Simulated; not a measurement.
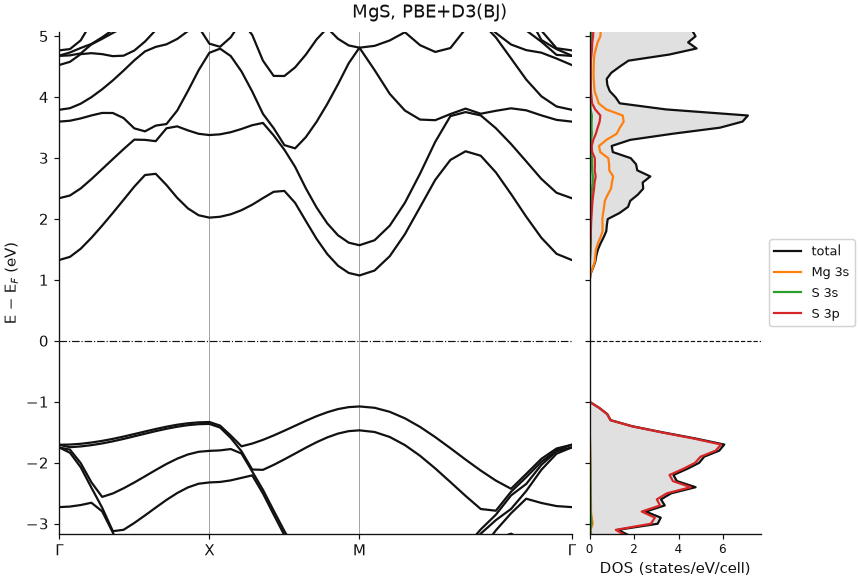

Band structure and density of states. Energies are counted from the Fermi level. The partial curves are projected on Löwdin-orthogonalised atomic shells; they sum to less than the total at higher energies, where shells without a projector contribute.

System: MgS (sheet), 4 atoms in the cell.

```yaml
crystal:
  lattice:
    - [3.48307, 0.00000, 0.00000]
    - [0.00000, 3.48307, 0.00000]
    - [0.00000, 0.00000, 31.36000]
  atoms:
    - { symbol: Mg, position: [0.00000, 0.00000, 0.21911] }
    - { symbol: Mg, position: [0.00000, 0.00000, 0.35487] }
    - { symbol: S, position: [0.50000, 0.50000, 0.21943] }
    - { symbol: S, position: [0.50000, 0.50000, 0.35455] }
```

Method: DFT PBE+D3(BJ), scalar-relativistic, plane waves, PAW, no spin polarisation, 8×8×1 k mesh, 420 eV cutoff, Gaussian smearing of 0.02 eV.

Question: Is there a gap? Give its size, its kind and where the band edges lie.

Answer: The material is gapped. The gap along this path is 2.15 eV and direct: both edges lie at M.

Question: How much do the top valence band and the lowest conduction band disperse along the path?

Answer: The top valence band spans 1.4 eV and the lowest conduction band 2.0 eV.

Question: How many bands meet at the valence-band top?

Answer: The top valence level at M is a single band, not degenerate (spin aside).

Question: What are the direct gaps at M, Γ and X?

Answer: The direct gaps are 2.15 eV at M, 3.03 eV at Γ and 3.35 eV at X.

Question: What is the character of the states on either side of the gap?

Answer: By projected weight, the top eV of the valence band is S 3p almost alone; the bottom eV of the conduction band is Mg 3s (85 %).

The structure is an invented one, so it need not be a known or stable phase.

The PBE+D3(BJ) single point behind this (4 atoms in its input) took 48 s on one thread of Arm Neoverse V2, with a peak memory of 0.56 GiB. Launch command: `dft run input.yaml --threads 1 --pin off --max-ram 2560MiB --backend cpu --events-out ev --progress --plain --runs-dir out`. The host was shared, so the time is rough. The program was a development build.
